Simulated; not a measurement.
# Relaxation around an F interstitial in BP

An F interstitial in BP, a crystal with space group F4̄3m: neutral, in a supercell of 55 atoms whose total spin moment was set to 1 μB. The atoms were relaxed with r²SCAN.

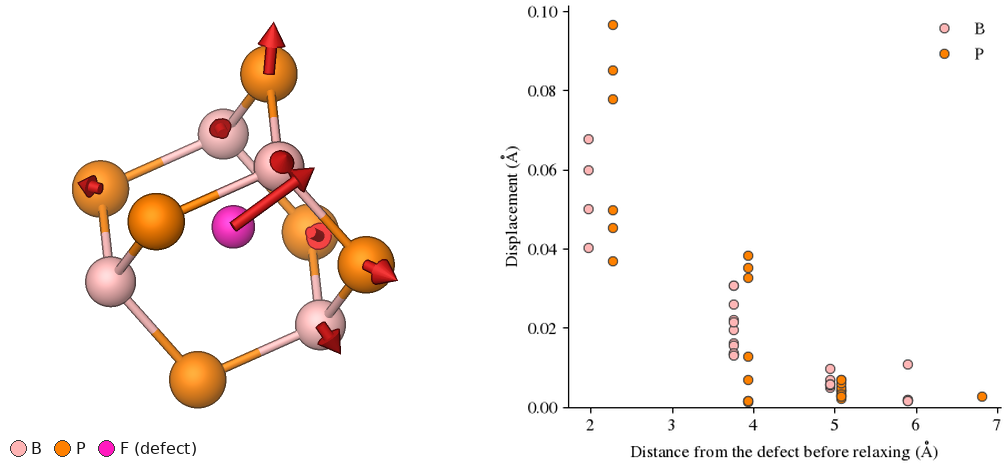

Left: the surroundings of the defect before relaxing, with arrows 8 times as long as the displacements. Right: how far each other atom moves.

The nearest neighbours of the F atom are four B. Some of them move toward it and others away: B from 1.96 Å to 1.93–2.19 Å. Three P from farther out come as near as that, 2.23–2.27 Å away. F itself leaves the site's centre by 0.19 Å. The largest displacement of another atom is 0.10 Å; beyond 4.8 Å, half the shortest distance between a defect and its periodic image, no atom moves by more than 0.02 Å.

The run (relaxation of atoms, r2SCAN, spin-polarised, B27P27F, 55 atoms, k-mesh 2×2×2, cutoff 500 eV) took 7.1 min on 4 threads of Arm Neoverse V1, shared host.
